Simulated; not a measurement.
**Magnetic state of CrPbO3 from several starts**

A self-consistent run ends on one state, which hangs on the start. Several orders of CrPbO3 are therefore started and their energies compared.

Calculated with an electronic-structure code; PBE with U = 3.5 eV on Cr d; plane-wave spin-polarised DFT, collinear, PAW, self-consistent single point; PAW set soft_1.

The experiments to compare with:

“Unraveling structural, electronic, and magnetic ambiguities in Pb1-deltaCrO3 with an insulating charge-transfer band structure” (2024, arxiv:2410.11649) quotes from earlier work for PbCrO3, cubic perovskite (earlier literature sample): moment (ordered Cr moment from earlier neutron diffraction) 2.2 μB [literature value quoted from earlier neutron diffraction; measurement temperature not …].

**1. Set-up**

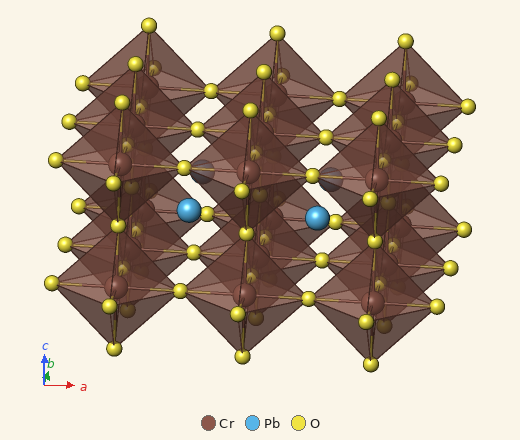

The cell as given, slightly off an axis (chromium brown, lead blue, oxygen yellow). 2×2×1 cells are drawn. Some periodic images of atoms are drawn too.

**2. Order 1, typed as ferro +**

A self-consistent run from these starting moments shows which magnetic state they lead to.

All moments start parallel, the simplest order.

File input.yaml:

```yaml
crystal:
  lattice:
    - [4.0112, 0.0, 0.0]
    - [0.0, 4.0112, 0.0]
    - [0.0, 0.0, 4.0112]
  atoms:
    - { symbol: Cr, position: [0.0, 0.0, 0.0], spin: 3.0 }
    - { symbol: Pb, position: [0.5, 0.5, 0.5] }
    - { symbol: O, position: [0.0, 0.0, 0.5] }
    - { symbol: O, position: [0.0, 0.5, 0.0] }
    - { symbol: O, position: [0.5, 0.0, 0.0] }
magnetization:
  spin_polarized: true
kpoints:
  mp_grid: { grid: [6, 6, 6] }
hamiltonian:
  xc: pbe
  hubbard:
    sites: [{ species: Cr, l: d, u_eff: 3.5 }]
    projectors: ortho-atomic
  pseudopotentials: { kind: paw, paw: { folder: soft_1 } }
scf:
  occupations: { method: fermi_dirac, width: 0.05 }
checkpoint:
  write: ground.run
  compress: false
  write_wavefunctions: false
  write_every: 100000
```

Launch:

```
$ dft run input.yaml --threads 4 --pin off --max-ram 8192MiB --backend cpu --events-out ev --progress --plain --runs-dir out
```

Numbers of over 12 decimals in the logs are rounded to 6 here.

The program printed:

```text
Engine: dft, x86_64-unknown-linux-gnu
Pseudopotentials: kind: paw
Pseudopotential: Cr, paw, valence charge 14, recommended cutoff 420 eV (normal), soft_1/Cr.paw
Pseudopotential: Pb, paw, valence charge 14, recommended cutoff 420 eV (normal), soft_1/Pb.paw
Pseudopotential: O, paw, valence charge 6, recommended cutoff 420 eV (normal), soft_1/O.paw
Functional definition: PBE
  parameter kappa = 0.804
  parameter beta = 0.066725
  exchange = pbe_x(kappa = kappa, mu = beta*pi^2/3)
  correlation = pbe_c(beta = beta)
Crystal: 5 atoms, lattice volume = 64.539 Å³
Basis set: ecut = 420 eV, 1237 PW (Γ)
Bands: 30, of which v1, the nominal top of the filled ones, is band 23 counted from 1 (22 counted from 0)
Symmetry: 48 space group operations
Space group: Pm-3m (ITA 221), of the structure as read, at distance tolerance 4.0e-5 Å
Magnetic group: BNS 221.92 (UNI 1594), of the structure as read, at distance tolerance 4.0e-5 Å
k-points: 20 of 216
Non-local potential: Cr, projectors of the file, l = 0: 3, l = 1: 2, l = 2: 3, l = 3: 1
Non-local potential: Pb, projectors of the file, l = 0: 2, l = 1: 2, l = 2: 2, l = 3: 1
Non-local potential: O, projectors of the file, l = 0: 2, l = 1: 2, l = 2: 1
PAW form: soft (Blöchl's): semilocal exchange-correlation on the pseudo side does not see the compensation charge
PAW one-centre angular grid: Cr, 590 points (default); XC on 64 Gauss nodes
PAW one-centre angular grid: Pb, 590 points (default); XC on 64 Gauss nodes
PAW one-centre angular grid: O, 110 points (default); XC on 64 Gauss nodes
Initial density: superposition of atomic densities (chi_scale 0.1, normalization cell, long waves kept (reshape's long-wave potential 0.00 eV rms))
Starting moments: Σ|m| = 3 μB on 1 of 5 sites
Initial wavefunctions: pseudopotential atomic-orbital guess
Functional: x = pbe(κ = 0.804, μ = 0.219515), c = pbe(β = 0.066725)
SCF iter   1: F=—  HF=-16984.957551 eV  |F-HF|=—  |Δ(HF+E_count)|=         —  Δρ=4.11e-2 (↑3.92e-2 ↓4.11e-2)  dr2=1.94e0  dr2_m=5.64e-1  M=2.001 μB ∫|m|=3.265 μB  β_m=0.30  ethr=3.10e-3  ⟨swp⟩=5.8  Hψ=4564  notcnv=0
preconditioner: auto → Kerker (q_TF=auto, 2.579 Å⁻¹)  [metal: Δε(μ)=0.024 eV  Ē_g=12.629 eV  σ=0.050 eV  W_gap=0.12  n_scr=18 (ndim 8)  ℏωp=28.5 eV  f_vac=0.000  D(μ)=3.28/eV (n_scr^D=26)]
spin=Collinear: Kerker preconditioning applied to the charge; magnetization (m = ρ↑ − ρ↓) channel mixes plain (no charge-response kernel on spin).
SCF iter   2: F=—  HF=-16985.303314 eV  |F-HF|=—  |Δ(HF+E_count)|=   3.46e-1  Δρ=2.74e-2 (↑2.47e-2 ↓2.74e-2)  dr2=6.65e-1  dr2_m=2.57e-1  M=2.014 μB ∫|m|=3.441 μB  β_m=0.30  ethr=3.10e-3  ⟨swp⟩=2.0  Hψ=1708  notcnv=0  defer=59
SCF iter   3: F=—  HF=-16985.537896 eV  |F-HF|=—  |Δ(HF+E_count)|=   2.35e-1  Δρ=2.18e-2 (↑2.18e-2 ↓1.85e-2)  dr2=3.40e-1  dr2_m=1.64e-1  M=2.002 μB ∫|m|=3.372 μB  β_m=0.30  ethr=1.45e-3  ⟨swp⟩=2.0  Hψ=1330  notcnv=0  defer=61
SCF iter   4: F=—  HF=-16985.677526 eV  |F-HF|=—  |Δ(HF+E_count)|=   1.40e-1  Δρ=1.56e-2 (↑1.56e-2 ↓1.08e-2)  dr2=7.36e-2  dr2_m=8.45e-2  M=2.002 μB ∫|m|=3.408 μB  β_m=0.30  ethr=7.40e-4  ⟨swp⟩=3.1  Hψ=2372  notcnv=0  defer=60
SCF iter   5: F=—  HF=-16985.771957 eV  |F-HF|=—  |Δ(HF+E_count)|=   9.44e-2  Δρ=1.02e-2 (↑1.02e-2 ↓9.61e-3)  dr2=1.98e-2  dr2_m=5.23e-2  M=2.001 μB ∫|m|=3.367 μB  β_m=0.30  ethr=1.60e-4  ⟨swp⟩=2.0  Hψ=1968  notcnv=0  defer=60
SCF iter   6: F=—  HF=-16985.831525 eV  |F-HF|=—  |Δ(HF+E_count)|=   5.96e-2  Δρ=7.09e-3 (↑6.79e-3 ↓7.09e-3)  dr2=7.02e-3  dr2_m=2.67e-2  M=2.001 μB ∫|m|=3.406 μB  β_m=1.00  ethr=4.31e-5  ⟨swp⟩=2.1  Hψ=2070  notcnv=0  defer=61
SCF iter   7: F=—  HF=-16985.879699 eV  |F-HF|=—  |Δ(HF+E_count)|=   4.82e-2  Δρ=2.02e-3 (↑2.02e-3 ↓1.06e-3)  dr2=3.46e-3  dr2_m=8.76e-4  M=2.001 μB ∫|m|=3.444 μB  β_m=1.00  ethr=1.53e-5  ⟨swp⟩=2.0  Hψ=2370  notcnv=0  defer=62
SCF iter   8: F=—  HF=-16985.898190 eV  |F-HF|=—  |Δ(HF+E_count)|=   1.85e-2  Δρ=1.29e-3 (↑1.29e-3 ↓4.41e-4)  dr2=4.43e-4  dr2_m=3.37e-4  M=2.000 μB ∫|m|=3.431 μB  β_m=0.30  ethr=7.53e-6  ⟨swp⟩=2.4  Hψ=1824  notcnv=0  defer=62
SCF iter   9: F=—  HF=-16985.910659 eV  |F-HF|=—  |Δ(HF+E_count)|=   1.25e-2  Δρ=1.08e-3 (↑1.08e-3 ↓6.02e-4)  dr2=1.13e-4  dr2_m=4.02e-4  M=2.001 μB ∫|m|=3.428 μB  β_m=0.30  ethr=9.62e-7  ⟨swp⟩=2.0  Hψ=1984  notcnv=0  defer=62
SCF iter  10: F=—  HF=-16985.918200 eV  |F-HF|=—  |Δ(HF+E_count)|=   7.54e-3  Δρ=1.26e-3 (↑1.26e-3 ↓5.49e-4)  dr2=2.79e-4  dr2_m=4.69e-4  M=2.001 μB ∫|m|=3.422 μB  β_m=0.30  ethr=2.46e-7  ⟨swp⟩=2.0  Hψ=2095  notcnv=0  defer=62
[...]
SCF iter  13: F=—  HF=-16985.927203 eV  |F-HF|=—  |Δ(HF+E_count)|=   1.73e-3  Δρ=8.39e-4 (↑8.39e-4 ↓5.93e-4)  dr2=2.08e-5  dr2_m=3.03e-4  M=2.001 μB ∫|m|=3.415 μB  β_m=0.30  ethr=4.80e-9  ⟨swp⟩=2.4  Hψ=2133  notcnv=0  defer=62
SCF iter  14: F=—  HF=-16985.928273 eV  |F-HF|=—  |Δ(HF+E_count)|=   1.07e-3  Δρ=6.89e-4 (↑5.45e-4 ↓6.89e-4)  dr2=1.37e-5  dr2_m=2.24e-4  M=2.001 μB ∫|m|=3.414 μB  β_m=0.30  ethr=4.80e-9  ⟨swp⟩=2.7  Hψ=2137  notcnv=0  defer=62
SCF iter  15: F=—  HF=-16985.928957 eV  |F-HF|=—  |Δ(HF+E_count)|=   6.85e-4  Δρ=6.55e-4 (↑6.55e-4 ↓4.79e-4)  dr2=1.03e-5  dr2_m=1.90e-4  M=2.001 μB ∫|m|=3.410 μB  β_m=0.30  ethr=4.80e-9  ⟨swp⟩=2.5  Hψ=2116  notcnv=0  defer=62
Mixer restart at iter 15: flushing history
spin-set hold released at iteration 15 (site moments' squared step at or under half its running peak, from the soft ceiling on): the magnetisation degrees of freedom join the quasi-Newton model from the next iteration; the mixer history was flushed
SCF iter  16: F=—  HF=-16985.929390 eV  |F-HF|=—  |Δ(HF+E_count)|=   4.33e-4  Δρ=5.70e-4 (↑5.70e-4 ↓4.11e-4)  dr2=4.65e-6  dr2_m=1.42e-4  M=2.001 μB ∫|m|=3.409 μB  β_m=0.54  ethr=4.80e-9  ⟨swp⟩=2.4  Hψ=2102  notcnv=0  defer=62
SCF iter  17: F=—  HF=-16985.930146 eV  |F-HF|=—  |Δ(HF+E_count)|=   7.56e-4  Δρ=3.97e-4 (↑3.97e-4 ↓8.65e-5)  dr2=6.19e-5  dr2_m=3.31e-5  M=2.001 μB ∫|m|=3.399 μB  β_m=0.59  ethr=4.80e-9  ⟨swp⟩=3.1  Hψ=2453  notcnv=0  defer=62
SCF iter  18: F=—  HF=-16985.930171 eV  |F-HF|=—  |Δ(HF+E_count)|=   2.53e-5  Δρ=9.85e-5 (↑8.63e-5 ↓9.85e-5)  dr2=3.12e-6  dr2_m=3.68e-6  M=2.001 μB ∫|m|=3.399 μB  β_m=0.78  ethr=4.80e-9  ⟨swp⟩=2.5  Hψ=2141  notcnv=0  defer=62
SCF iter  19: F=—  HF=-16985.930176 eV  |F-HF|=—  |Δ(HF+E_count)|=   4.67e-6  Δρ=5.73e-5 (↑5.73e-5 ↓2.01e-5)  dr2=9.42e-7  dr2_m=8.70e-7  M=2.001 μB ∫|m|=3.397 μB  β_m=0.89  ethr=4.80e-9  ⟨swp⟩=2.0  Hψ=2018  notcnv=0  defer=62
SCF iter  20: F=—  HF=-16985.930176 eV  |F-HF|=—  |Δ(HF+E_count)|=   3.55e-7  Δρ=2.03e-5 (↑2.03e-5 ↓6.54e-6)  dr2=1.59e-7  dr2_m=9.73e-8  M=2.001 μB ∫|m|=3.396 μB  β_m=0.95  ethr=2.05e-9  ⟨swp⟩=1.5  Hψ=1409  notcnv=0  defer=62
SCF iter  21: F=-16985.930176 eV  HF=-16985.930176 eV  |F-HF|=1.46e-8  |Δ(HF+E_count)|=   1.96e-8  Δρ=4.08e-6 (↑4.08e-6 ↓1.95e-6)  dr2=1.75e-8  dr2_m=8.60e-10  M=2.001 μB ∫|m|=3.396 μB  ethr=2.17e-10  ⟨swp⟩=2.0  Hψ=2274  notcnv=0
SCF 1 converged in 21 iterations: F = -16985.930176 eV  dr2 = 1.75e-8
  greatest PAW one-centre occupation: 1.000 electrons in one spin orbital (limit 2), on the Cr atom at site 0 (counted from 0), in its partial waves of l = 0
SCF converged after 21 iterations
Magnetization: 2.0007 μB (24.0003 up, 21.9997 down)
Absolute magnetization: 3.3779 μB (∫|ρ↑−ρ↓|, with the PAW one-centre terms)
Spin contamination: 0.4938 ħ² per cell (⟨S²⟩ above its minimum at these occupations)
Per-site moments (μB) at R_I (Å): [(2.228664, 0.827310), (-0.035428, 1.169993), (-0.202421, 0.827310), (-0.202421, 0.827310), (-0.202421, 0.827310)]
Free energy (F): -16985.930176 eV
Harris-Foulkes:  -16985.930176 eV  (|F-HF|=1.46e-8)
Internal energy: -16985.905290 eV  (E = F + TS)
E sigma→0 (E₀):  -16985.917733 eV
Entropy (-TS):   -0.024886 eV (-4.977 meV/atom)
Fermi energy:    9.697270 eV
--- Per-component energies (eV) ---
  E_band       = -273.580268
  E_kinetic    = 1084.287613
  E_local      = -3354.181786  (includes V_loc(G=0)·N_el)
  E_nonlocal   = 505.629413
  E_hartree    = 1353.826510
  E_xc         = -533.679541
  E_vxc        = -555.354608  (∫ρ·V_xc dr)
  E_hubbard    = 2.406396  (on-site DFT+U / exact-exchange correction)
  E_vhub       = -2.703815  (the Hubbard potential's part of the band-sum identity)
  E_paw        = -12093.963233  (= ΣΔE_a)
  E_vpaw       = -658.911191  (= ΣTr[D̂ρ^β])
  E_aug_tail   = 0.002601  (compensation charges beyond the density's cutoff)
  E_ewald      = -3950.233263
  E_smearing   = -0.024886  (= −TS)
  E_closure    = -0.000000  (closes the sum)
  Σ components = -16985.930176   (vs F -16985.930176, Δ=0.00e0)
Occupation matrices written to <dir>
```

Elapsed: 3.2 s, on 4 threads of Intel Xeon at 2.60GHz (Ice Lake), shared host; peak memory 0.44 GiB; 7.8 s of CPU time.

In the SCF lines HF is the Harris–Foulkes energy and dr2 the Hartree energy of the density residual, in eV; the loop may stop once dr2 is under the threshold and the program's other checks hold. Hψ counts applications of the Hamiltonian.

Site moment by atom:

| atom | site moment (μB) |
| --- | --- |
| Cr1 | 2.23 |
| Pb2 | -0.04 |
| O3 | -0.20 |
| O4 | -0.20 |
| O5 | -0.20 |

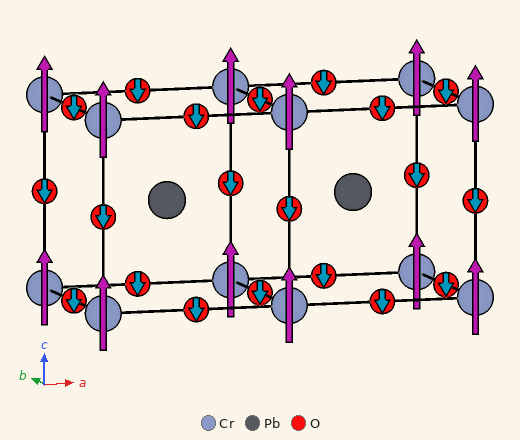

Site moment as arrows, the longest 2.23 μB. Up and down stand for the sign. Arrows give size and sign along the axis of quantisation, drawn up and down the page. Each arrow also spans its atom, so small moments look longer than they are. The two directions have two colours. 2×1×1 cells are drawn. Some periodic images of atoms are drawn too.

The run ends ferromagnetic, with moments up to 2.23 μB.

**3. Order 2, typed as antiferro q=(0,0,1/2) +−**

Wavevectors q are in fractions of the reciprocal vectors of the first cell as typed.

Opposed moments come next; the k mesh has the same density, so that energies compare.

The shells start from the occupation matrices of the lowest run so far, in the hope that the orders share one orbital state.

The cell is doubled to 10 atoms to hold this order.

File input.yaml:

```yaml
crystal:
  lattice:
    - [4.0112, 0.0, 0.0]
    - [0.0, 4.0112, 0.0]
    - [0.0, 0.0, 8.0224]
  atoms:
    - { symbol: Cr, position: [0.0, 0.0, 0.0], spin: 3.0 }
    - { symbol: Cr, position: [0.0, 0.0, 0.5], spin: -3.0 }
    - { symbol: Pb, position: [0.5, 0.5, 0.25] }
    - { symbol: Pb, position: [0.5, 0.5, 0.75] }
    - { symbol: O, position: [0.0, 0.0, 0.25] }
    - { symbol: O, position: [0.0, 0.0, 0.75] }
    - { symbol: O, position: [0.0, 0.5, 0.0] }
    - { symbol: O, position: [0.0, 0.5, 0.5] }
    - { symbol: O, position: [0.5, 0.0, 0.0] }
    - { symbol: O, position: [0.5, 0.0, 0.5] }
magnetization:
  spin_polarized: true
kpoints:
  mp_grid: { grid: [6, 6, 3] }
hamiltonian:
  xc: pbe
  hubbard:
    occupation_matrices:
      a0_more:
        matrix:
          - [0.3601, 0.0, 0.0, 0.0, 0.0]
          - [0.0, 0.9114, 0.0, 0.0, 0.0]
          - [0.0, 0.0, 0.9114, 0.0, 0.0]
          - [0.0, 0.0, 0.0, 0.3601, 0.0]
          - [0.0, 0.0, 0.0, 0.0, 0.9114]
      a0_less:
        matrix:
          - [0.2592, 0.0, 0.0, 0.0, 0.0]
          - [0.0, 0.1075, 0.0, 0.0, 0.0]
          - [0.0, 0.0, 0.1075, 0.0, 0.0]
          - [0.0, 0.0, 0.0, 0.2592, 0.0]
          - [0.0, 0.0, 0.0, 0.0, 0.1075]
    sites:
      - { site: 0, l: d, u_eff: 3.5, starting_ns: [{ spin: up, occupation_matrix: a0_more }, { spin: down, occupation_matrix: a0_less }] }
      - { site: 1, l: d, u_eff: 3.5, starting_ns: [{ spin: up, occupation_matrix: a0_less }, { spin: down, occupation_matrix: a0_more }] }
    projectors: ortho-atomic
  pseudopotentials: { kind: paw, paw: { folder: soft_1 } }
scf:
  occupations: { method: fermi_dirac, width: 0.05 }
  lower_state_search: "off"
checkpoint:
  write: ground.run
  compress: false
  write_wavefunctions: false
  write_every: 100000
```

The program printed:

```text
[...]
Crystal: 10 atoms, lattice volume = 129.078 Å³
Basis set: ecut = 420 eV, 2475 PW (Γ)
Bands: 59, of which v1, the nominal top of the filled ones, is band 46 counted from 1 (45 counted from 0)
Symmetry: 16 space group operations
[...]
k-points: 20 of 108
[...]
Starting moments: Σ|m| = 6 μB on 2 of 10 sites
Starting magnetic order: antiferromagnet; a translation exchanges its spin sublattices: spin-degenerate at every k-point
[...]
SCF iter   1: F=—  HF=-33971.098354 eV  |F-HF|=—  |Δ(HF+E_count)|=         —  Δρ=4.71e-2 (↑4.71e-2 ↓4.71e-2)  dr2=6.01e0  dr2_m=1.34e0  M=0.000 μB ∫|m|=5.720 μB  β_m=0.30  ethr=3.10e-3  ⟨swp⟩=5.8  Hψ=4041  notcnv=0  defer=25
[...]
SCF iter  20: F=-33971.696335 eV  HF=-33971.696335 eV  |F-HF|=1.11e-8  |Δ(HF+E_count)|=   2.26e-8  Δρ=3.70e-6 (↑3.70e-6 ↓3.70e-6)  dr2=3.41e-8  dr2_m=1.06e-8  M=0.000 μB ∫|m|=6.167 μB  ethr=1.09e-10  ⟨swp⟩=2.0  Hψ=2184  notcnv=0
SCF 1 converged in 20 iterations: F = -33971.696335 eV  dr2 = 3.41e-8
[...]
SCF converged after 20 iterations
Magnetization: 0.0000 μB (46.0000 up, 46.0000 down)
Absolute magnetization: 6.1668 μB (∫|ρ↑−ρ↓|, with the PAW one-centre terms)
[...]
Per-site moments (μB) at R_I (Å): [(2.201244, 0.827310), (-2.201244, 0.827310), (-7.822095519620323e-16, 1.169993), (7.882141609468945e-16, 1.169993), (6.259929280657341e-16, 0.827310), (-4.261948081546444e-16, 0.827310), (-0.167580, 0.827310), (0.167580, 0.827310), (-0.167580, 0.827310), (0.167580, 0.827310)]
Free energy (F): -33971.696335 eV
[...]
Internal energy: -33971.629191 eV  (E = F + TS)
E sigma→0 (E₀):  -33971.662763 eV
Entropy (-TS):   -0.067143 eV (-6.714 meV/atom)
Fermi energy:    9.655895 eV
[...]
--- Specified on-site occupations, and those of the state reported ---
  electrons in the specified blocks: 8.5906 specified, 8.6052 found
  site 1 (l=d) ↓: largest change of an orbital's occupation 0.0302; electrons 3.4544 specified, 3.4384 found; spectral distance 0.0314
  site 0 (l=d) ↑: largest change of an orbital's occupation 0.0302; electrons 3.4544 specified, 3.4384 found; spectral distance 0.0314
[...]
Occupation matrices written to <dir>
```

Wall time 3.7 s (4 threads); peak memory 0.71 GiB.

Site moment by atom:

| atom | site moment (μB) |
| --- | --- |
| Cr1 | 2.20 |
| Cr2 | -2.20 |
| Pb3 | 0.00 |
| Pb4 | 0.00 |
| O5 | 0.00 |
| O6 | 0.00 |
| O7 | -0.17 |
| O8 | 0.17 |
| O9 | -0.17 |
| O10 | 0.17 |

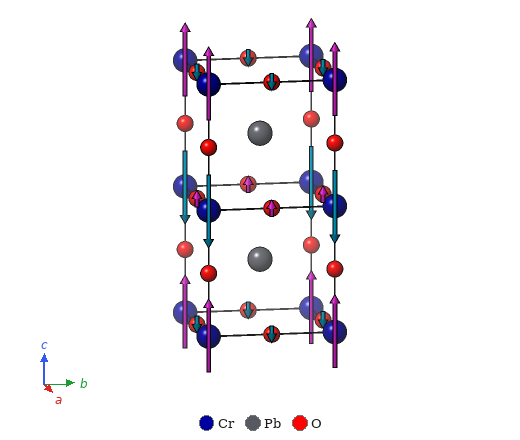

Site moment as arrows, the longest 2.20 μB. Up and down stand for the sign. Arrows give size and sign along the axis of quantisation, drawn up and down the page. Each arrow also spans its atom, so small moments look longer than they are. The two directions have two colours. Some periodic images of atoms are drawn too.

The run ends antiferromagnetic, with moments up to 2.20 μB, 16.4 meV an atom above the first run in free energy.

**4. Order 3, typed as antiferro q=(1/2,1/2,1/2) +−**

A self-consistent run from these starting moments shows which magnetic state they lead to.

To compare like with like, the orbital state of the lowest run so far is carried over.

The cell is doubled to 10 atoms to hold this order.

This run holds the same structure in another cell (a 4.011 → 8.022 Å, b 4.011 → 5.673 Å, c 8.022 → 5.673 Å, α 90.0 → 60.0°, β 90.0 → 45.0°, γ 90.0 → 45.0°).

input.yaml, the sections that differ from step 3:

```yaml
crystal:
  lattice:
    - [8.0224, 0.0, 0.0]
    - [4.0112, 4.0112, 0.0]
    - [4.0112, 0.0, 4.0112]
  atoms:
    - { symbol: Cr, position: [0.0, 0.0, 0.0], spin: 3.0 }
    - { symbol: Cr, position: [0.5, 0.0, 0.0], spin: -3.0 }
    - { symbol: Pb, position: [0.75, 0.5, 0.5] }
    - { symbol: Pb, position: [0.25, 0.5, 0.5] }
    - { symbol: O, position: [0.75, 0.0, 0.5] }
    - { symbol: O, position: [0.25, 0.0, 0.5] }
    - { symbol: O, position: [0.75, 0.5, 0.0] }
    - { symbol: O, position: [0.25, 0.5, 0.0] }
    - { symbol: O, position: [0.25, 0.0, 0.0] }
    - { symbol: O, position: [0.75, 0.0, 0.0] }
kpoints:
  mp_grid: { grid: [3, 6, 6] }
# magnetization, hamiltonian, scf, checkpoint: as in step 3
```

The program printed:

```text
[...]
Crystal: 10 atoms, lattice volume = 129.078 Å³
Basis set: ecut = 420 eV, 2565 PW (Γ)
Bands: 59, of which v1, the nominal top of the filled ones, is band 46 counted from 1 (45 counted from 0)
Symmetry: 48 space group operations
[...]
k-points: 10 of 108
[...]
Starting moments: Σ|m| = 6 μB on 2 of 10 sites
[...]
Free energy (F): -33971.639079 eV
[...]
Internal energy: -33971.557765 eV  (E = F + TS)
E sigma→0 (E₀):  -33971.598422 eV
Entropy (-TS):   -0.081314 eV (-8.131 meV/atom)
Fermi energy:    9.576153 eV
[...]
--- Specified on-site occupations, and those of the state reported ---
  electrons in the specified blocks: 8.5906 specified, 8.6187 found
[...]
Occupation matrices written to <dir>
[key lines of the parts left out:]
SCF converged after 20 iterations
Magnetization: 0.0000 μB (46.0000 up, 46.0000 down)
```

The job ended after 2.1 s (4 threads; peak memory 0.64 GiB).

(Part 1 of 2 ends here.)

[Logs and program files are shortened in this print: banners, set-up blocks, solver, clock and traceback lines can be left out without a mark of their own.]

[Logs are printed without paths, hosts, clocks, repeated set-up lines and the standing remarks that a program may print on its own settings, such as how far it seeks lower states.]

[Hosts, paths, dates, database ids (printed as entryN), source tags and the programs' standing remarks are cut or masked in the printed files.]

[Where a cell is said to come from a database of computed structures, the database is the Materials Project.]
